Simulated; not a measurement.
# Charge state 0 of V_Mg-Cl_F in MgF2 (P4_2/mnm), part 3 of 3

Aim: the structure, spin and electronic states of V_Mg-Cl_F in MgF2 (P4_2/mnm) with charge 0. The model is a cell of 72 host atoms with 1 site emptied and Cl put on another atom's site.

Plane-wave PAW DFT, PBEsol; relaxation and single points of a defect supercell.

So far: The structure; Relaxing the atoms, PBEsol; Geometry.

## 4. Single point on the relaxed structure

Level of this step: plane-wave PAW DFT, PBEsol; single point of a neutral defect supercell on the structure relaxed with PBEsol; PAW set soft_1.

The relaxed structure is kept and the sampling changed to a 2×2×2 shifted mesh. This run also reports how far each state near the gap is spread, and the spin density at the nuclei.

The sampling is now a 2×2×2 shifted mesh.

Input file q0_M2.point/input.yaml:

```yaml
crystal:
  checkpoint: "../q0_M2.relax_smeared.run"
  host: checkpoint
basis:
  ecutwfc: 420
  xc_grid: 2
hamiltonian:
  xc: pbesol
  pseudopotentials: { kind: paw, paw: { folder: soft_1 }, xc_functional: pbe }
kpoints:
  mp_grid: { grid: [2, 2, 2], shift: [0.5, 0.5, 0.5] }
magnetization:
  spin_polarized: true
  initial_magnetization: 2
  spin_locking: { lock_magnetization: hard }
scf:
  occupations: { method: fermi_dirac, width: 0.01 }
  max_iter: 60
output:
  forces: true
  eigenvalues: true
  charged_corrections:
    epsilon: [2.03, 2.03, 2.06]
    static_epsilon: [5.73, 5.73, 4.84]
    defect_position: [0.575866, 0.575866, 0.666667]
  eigenstates: { localisation: true }
  populations: true
  efg: {}
  band_densities: [{ bands: [v1, v1] }, { bands: [c1, c1] }]
  write_density: true
  write_potential: true
  volumetric_format: npy
checkpoint:
  read: "../q0_M2.relax_smeared.run"
  write: "../q0_M2.point.run"
  compress: false
  write_wavefunctions: false
  write_every: 100000
```

Run with:

```sh
dft run input.yaml --threads 4 --pin off --max-ram 15073MiB --backend cpu --events-out ev --progress --plain --runs-dir out
```

Numbers of over 12 decimals in the logs are rounded to 6 here.

The program printed:

```text
[...]
crystal.checkpoint: the structure is that of <dir>, a `relax` run, at its step 10: its result, under pbesol at a charge of 0 e; 71 atoms read, 0 with a starting moment; crystal.structure_sha256 for this input is
[...]
Crystal: 71 atoms, lattice volume = 791.292 Å³
Basis set: ecut = 420 eV, 15483 PW (Γ), exchange–correlation on 128×128×128 points (8 copies of the dense FFT grid, shifted against one another)
Bands: 355, of which v1, the nominal top of the filled ones, is band 283 counted from 1 (282 counted from 0)
Symmetry: 1 space group operations
[...]
k-points: 4 of 8 (time reversal used)
[...]
Stability of the state it starts from, as read at its close in the collinear treatment: not read negative (Ritz values of 1 − χ₀K, real part plus size of imaginary part, from 0.99 to 1.2, by its mixing steps under no symmetry); [...]
Starting moments: Σ|m| = 2 μB on 71 of 71 sites; this step starts from the density that it was given
[...]
SCF iter   4: F=-82768.508073 eV  HF=-82768.508073 eV  |F-HF|=1.92e-9  |Δ(HF+E_count)|=   2.14e-7  Δρ=8.40e-7 (↑7.95e-7 ↓8.40e-7)  dr2=9.83e-9  dr2_m=2.00e-9  M=2.000 μB ∫|m|=2.089 μB  ethr=1.77e-11  ⟨swp⟩=11.8  Hψ=18636  notcnv=0
SCF 1 converged in 4 iterations: F = -82768.508073 eV  dr2 = 9.83e-9
[...]
SCF converged after 4 iterations
Magnetization: 2.0000 μB (284.0000 up, 282.0000 down)
Absolute magnetization: 2.0900 μB (∫|ρ↑−ρ↓|, with the PAW one-centre terms)
[...]
Per-site moments (μB) at R_I (Å): [(-2.012397675991278e-6, 0.820448), (1.8161925744423312e-6, 0.810877), (0.00109338, 0.816225), [... 68 left out ...]
Free energy (F): -82768.508073 eV
[...]
Internal energy: -82768.508073 eV  (E = F + TS)
E sigma→0 (E₀):  -82768.508073 eV
Fermi energy:    3.560150 (↑ 6.297222, ↓ 3.524018) eV
[...]
--- Forces (eV/Å), atoms counted from 1 ---
  atom   1  Mg    -0.00000244    -0.00107025     0.00071600
  atom   2  Mg     0.00020563    -0.00039769    -0.00215269
  [... 12 atoms left out ...]
  atom  15  F      0.00003589     0.00240382    -0.00032864
  [... 12 atoms left out ...]
  atom  28  F      0.00005899     0.00001368     0.00024947
  [... 5 atoms left out ...]
  atom  34  F     -0.00147615    -0.00033430     0.00076285
  [... 13 atoms left out ...]
  atom  48  F     -0.00047938    -0.00000092    -0.00093531
  [... 5 atoms left out ...]
  atom  54  F      0.00006673    -0.00113160    -0.00022366
  [... 1 atom left out ...]
  atom  56  Mg    -0.00179231    -0.00073401     0.00185912
  [... 4 atoms left out ...]
  atom  61  Mg     0.00006204     0.00053939    -0.00005326
  atom  62  Mg    -0.00024801    -0.00220694     0.00118938
  [... 4 atoms left out ...]
  atom  67  Mg    -0.00026508     0.00023935     0.00056315
  [... 2 atoms left out ...]
  atom  70  Cl    -0.00011515    -0.00092386    -0.00128458
  [... 1 atom left out ...]
  max |Σ_I F_I| component: 3.43e-5 eV/Å
--- PAW observables at the nuclei: V_zz in 10²¹ V/m², potentials from the cell's mean, atoms counted from 1 ---
  [... 28 lines on atoms farther from the defect left out ...]
  atom  15  F  V_zz =    +3.601948   η = 0.5783   by run symmetry: allowed
            electrostatic potential = -737.002631 V   contact ρ = 3115.203504 e/Å³   contact ρ_s (e/Å³): all electrons -0.013365, valence -0.013253
  [... 24 lines on atoms farther from the defect left out ...]
  atom  28  F  V_zz =    -8.332392   η = 0.7534   by run symmetry: allowed
[...]
atom  34  F  V_zz =    -8.329621   η = 0.7529   by run symmetry: allowed
[...]
atom  48  F  V_zz =    -8.333204   η = 0.7535   by run symmetry: allowed
[...]
atom  54  F  V_zz =    -8.327581   η = 0.7527   by run symmetry: allowed
[...]
atom  56  Mg V_zz =    +0.341391   η = 0.5699   by run symmetry: allowed
[...]
atom  61  Mg V_zz =    +1.972225   η = 0.0172   by run symmetry: allowed
[...]
atom  62  Mg V_zz =    +0.337543   η = 0.5780   by run symmetry: allowed
[...]
atom  67  Mg V_zz =    +1.973069   η = 0.0194   by run symmetry: allowed
[...]
atom  70  Cl V_zz =   -31.113955   η = 0.0014   by run symmetry: allowed
[...]
--- Band table (eV; the first three rows and the last of 8) ---
[...]
[... further k-points left out ...]
--- Löwdin populations: 71 sites ---
  site symbol       q [e]    m [muB]
     0     Mg      8.3441    -0.0000
     1     Mg      8.3436    -0.0000
  [... 12 atoms left out ...]
    14      F      7.7877     0.0010
  [... 12 atoms left out ...]
    27      F      7.6509     0.1852
  [... 5 atoms left out ...]
    33      F      7.6510     0.1851
  [... 13 atoms left out ...]
    47      F      7.6509     0.1852
  [... 5 atoms left out ...]
    53      F      7.6510     0.1850
  [... 1 atom left out ...]
    55     Mg      8.3449    -0.0008
  [... 4 atoms left out ...]
    60     Mg      8.3487    -0.0009
    61     Mg      8.3449    -0.0008
  [... 4 atoms left out ...]
    66     Mg      8.3487    -0.0009
  [... 2 atoms left out ...]
    69     Cl      6.6665     1.2123
  [... 1 atom left out ...]
  spilling = 0.004297 (of n_electrons = 566.000000)
--- Band densities, each state counted as filled ---
  window                                       electrons  max residual (eV)  cut levels
  bands: [v1, v1]                    1.000000 + 1.000000             1.4e-4           0
  bands: [c1, c1]                    1.000000 + 1.000000             1.7e-4           0
```

Run time: 2.8 min. Hardware: 4 threads of Arm Neoverse V2, shared host; peak memory 5.2 GiB; 10 min of CPU time.

The column dr2 measures how far the density is from self-consistency, as an energy; F and HF (Harris–Foulkes) agree once it is small.

Under PBEsol at a 2×2×2 shifted mesh the largest force component on this structure is 0.00 eV/Å.

From eigenstates.tsv, first k-point; energies on the run's zero. The participation number counts the atoms that a state is spread over, of 71; bands count from 0.

```csv
spin,band,energy (eV),occupation,participation,largest share on,share
down,276,1.929,1.00,13.8,F34,0.13
down,277,1.973,1.00,5.9,F15,0.39
down,278,2.059,1.00,30.6,F48,0.05
down,279,2.357,1.00,3.3,F15,0.53
down,280,2.680,1.00,1.4,F15,0.83
down,281,2.995,1.00,3.8,Cl70,0.46
down,282,4.051,0.00,2.8,Cl70,0.57
down,283,4.266,0.00,3.0,Cl70,0.54
down,284,9.562,0.00,49.5,Mg61,0.05
down,285,10.555,0.00,30.0,Mg61,0.08
down,286,10.896,0.00,54.8,F35,0.03
up,278,2.026,1.00,34.7,F4,0.05
up,279,2.220,1.00,7.8,F15,0.26
up,280,2.673,1.00,1.5,F15,0.82
up,281,2.675,1.00,3.1,F15,0.49
up,282,2.836,1.00,3.9,Cl70,0.45
up,283,3.069,1.00,3.7,Cl70,0.46
up,284,9.529,0.00,46.0,Mg61,0.05
up,285,10.502,0.00,29.7,Mg61,0.08
up,286,10.879,0.00,54.7,F35,0.03
up,287,10.963,0.00,55.1,F63,0.04
up,288,11.588,0.00,45.0,Mg61,0.05
```

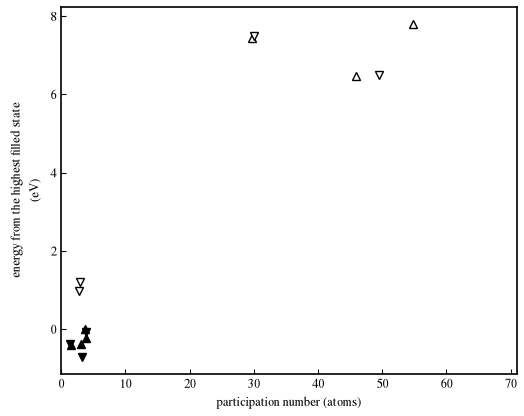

States next to the filling edge at the first k-point: energy against spread. Filled marks are occupied, open marks empty; triangles up and down are the spins.

Under PBEsol at the first k-point of a 2×2×2 shifted mesh, the highest filled state is spin up, spread over 4 of 71 atoms, and the lowest empty one, 0.98 eV above it, is spin down, spread over 3 of 71 atoms.

Löwdin populations of the atoms near the centre, and their excess over far atoms of the same element, which can also hold differences between inequivalent host sites (the log counts sites from 0):

```csv
atom,distance from the centre (Å),electrons,excess
Cl70,0.22,6.667,-
F54,2.39,7.651,-0.125
F34,2.39,7.651,-0.125
F48,2.39,7.651,-0.125
F28,2.39,7.651,-0.125
Mg67,2.90,8.349,0.004
Mg61,2.90,8.349,0.004
F15,3.06,7.788,0.012
```

The largest moments in the atoms' spheres: Cl70 0.94, F28 0.18, F48 0.18, F34 0.18, F54 0.18, F29 0.00 μB.

Contact couplings A = (2/3) μ0 ge μB gN μN ρs / (2S h), for each element's most abundant magnetic isotope:

```csv
atom,isotope,distance from the centre (Å),contact spin density (e/Å³),A (MHz)
F34,19F,2.39,0.595,185.3
F48,19F,2.39,0.594,185.2
F54,19F,2.39,0.594,185.2
F28,19F,2.39,0.594,185.2
Cl70,35Cl,0.22,0.289,9.4
F15,19F,3.06,-0.0134,-4.2
F29,19F,5.07,0.0112,3.5
F23,19F,5.07,0.0112,3.5
F41,19F,5.07,0.0112,3.5
F47,19F,5.07,0.0112,3.5
```

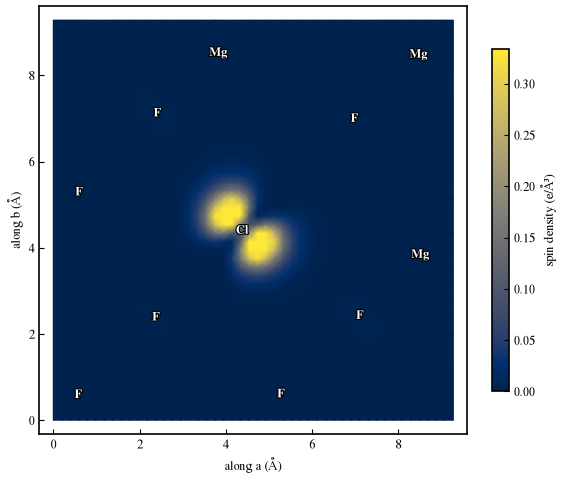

Spin density in the ab plane at fractional z = 0.667, through the centre, with atoms of Mg and F and Cl within 0.45 Å of it.

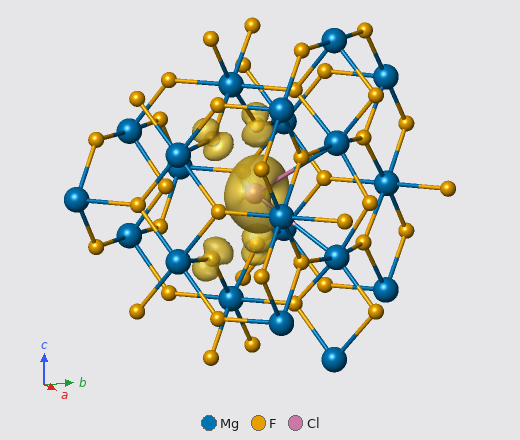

Surface of spin density = 0.084 e/Å³, which holds about 70 % of the integral of its size. Atoms within 5.5 Å of the centre are drawn.

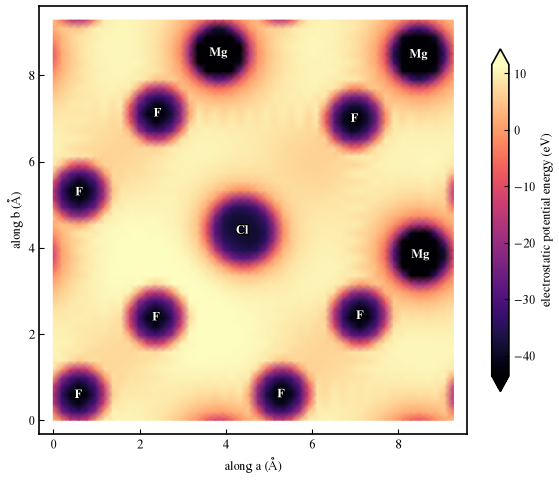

Electrostatic potential energy in the ab plane at fractional z = 0.667, through the centre, with atoms of Mg and F and Cl within 0.45 Å of it. With pseudopotentials it is smooth inside the atoms' cores, unlike the true potential.

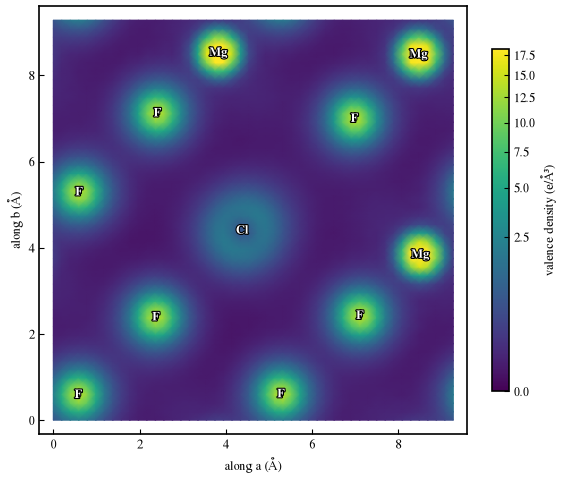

Valence density in the ab plane at fractional z = 0.667, through the centre, with atoms of Mg and F and Cl within 0.45 Å of it. It is the smooth field of the valence electrons, not physical close to the nuclei. The colour scale is stretched toward low values.

## 5. What came out

- charge: 0
- total moment: 2.00 μB, locked in the input
- energy over the lowest state of this charge, uncorrected: 0.35 eV
- energy gained in the first finished relaxation of this state as set up: 3.84 eV, from the randomly displaced start
- largest displacement from the ideal sites: 1.21 Å
- atoms nearest to the centre: Cl 0.22, F 2.39, F 2.39, F 2.39, F 2.39, Mg 2.90, Mg 2.90 Å
- highest filled state at the first k-point: spin up, spread over 4 of 71 atoms
- lowest empty state at the first k-point: 0.98 eV above it, spin down, spread over 3 of 71 atoms
- largest moment in an atom's sphere: 0.94 μB on Cl70
- largest contact hyperfine coupling: 185 MHz (19F, F34)

At charge 0 the cell relaxes by 3.84 eV from its start (a figure that depends in part on that start) in its first finished relaxation; after the last one (PBEsol) atoms stand up to 1.21 Å from the ideal sites; at the first k-point the highest filled state is spread over 4 of 71 atoms and the lowest empty one lies 0.98 eV above it. Another run of this charge, with another spin or start, lies 0.35 eV lower under PBEsol at a 2×2×2 shifted mesh, so this is not the ground state. The energy fell by 3.839 eV from the randomly displaced start; against the sites as typed, Cl70 ends farthest off, by 1.21 Å. Fixed occupations did not converge here, and a width of 0.01 eV did. What this leaves open: PBEsol makes the gap too small and tends to spread out bound carriers.

[Logs are printed without paths, hosts, clocks, repeated set-up lines and the standing remarks that a program may print on its own settings, such as how far it seeks lower states.]

[Hosts, paths, dates, database ids (printed as entryN), source tags and the programs' standing remarks are cut or masked in the printed files.]

[A defect's name tells the site on which it was built; relaxed atoms can leave that site.]

[For some hosts the program warned that the k-mesh of the response run may be too coarse for force constants and the static dielectric constant; such warnings are not shown here.]
